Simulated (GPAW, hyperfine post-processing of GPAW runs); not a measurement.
# BaMgMnO3: isotropic lines and sites in a paramagnetic 137Ba spectrum

Calculated values: DFT, revPBE+U, plane-wave PAW, GPAW setups, collinear spin, scalar-relativistic (GPAW), contact and point-dipole shifts scaled to 298 K with Θ = 0 K (a pure Curie law); spin-only moments, above the ordering temperature.

```
Ba Mn Mg O
1.0
     7.40717    0.00000    0.00000
    -0.03189    4.27347    0.00000
    -1.53580   -1.87497    5.31838
Ba Mn Mg O
2 2 2 6
Cartesian
  1.6170 1.8034 2.5169
  5.3206 1.8034 2.5169
  3.2885 3.8404 0.4550
  6.9921 3.8404 0.4550
  -0.1425 -0.2385 4.4902
  3.5611 -0.2385 4.4902
  3.2485 1.6940 0.0785
  6.9521 1.6940 0.0785
  -0.1277 1.9098 4.6725
  3.5759 1.9098 4.6725
  -0.1999 -0.3077 2.5010
  3.5037 -0.3077 2.5010
```

137Ba MAS at 11.7 T (55.7 MHz), 60 kHz, 298 K; contact and dipolar shift alone, no orbital or quadrupolar part; lines under 1.5 % of the strongest are left out. NMR lines, with heights relative to the strongest:

| position (ppm) | intensity |
| --- | --- |
| 5102.4 | 14 |
| 6179.0 | 100 |
| 7255.6 | 10 |
| 8332.2 | 2.9 |

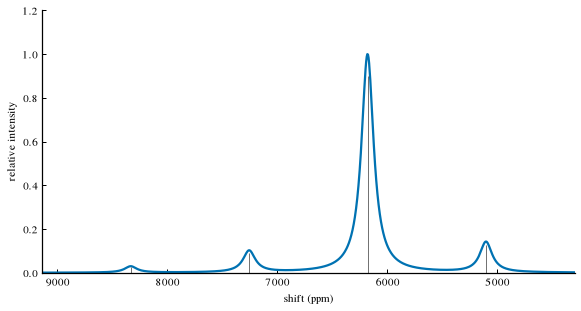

The NMR spectrum, broadened with Lorentzians of width 135 ppm; bars mark the lines.

**Question.** Which lines are isotropic ones rather than spinning sidebands, and which Ba atoms give them?

Sidebands are spaced by 1077 ppm (the spinning rate over the resonance of 55.7 MHz). An isotropic line need not be the tallest: it is the area-weighted centre of its own family of sidebands, and the one that stays put when the rate is changed. Isotropic shifts: 6179 ppm for atom 1 and the 1 atom equivalent to it (9 Mn through links of 62 to 163° (18)), reduced anisotropy 1366 ppm.

The run (GPAW, SCF, revPBE+U, spin-polarised, BaMgMnO3, 12 atoms, k-mesh 3×5×4, cutoff 500 eV) took 3.4 min on 4 MPI ranks of Intel Xeon Platinum 8175M at 2.50GHz (Skylake/Cascade Lake), shared host.

[Logs are printed without paths, hosts, clocks, repeated set-up lines and the standing remarks that a program may print on its own settings, such as how far it seeks lower states.]

[Hosts, paths, dates, database ids (printed as entryN), source tags and the programs' standing remarks are cut or masked in the printed files.]
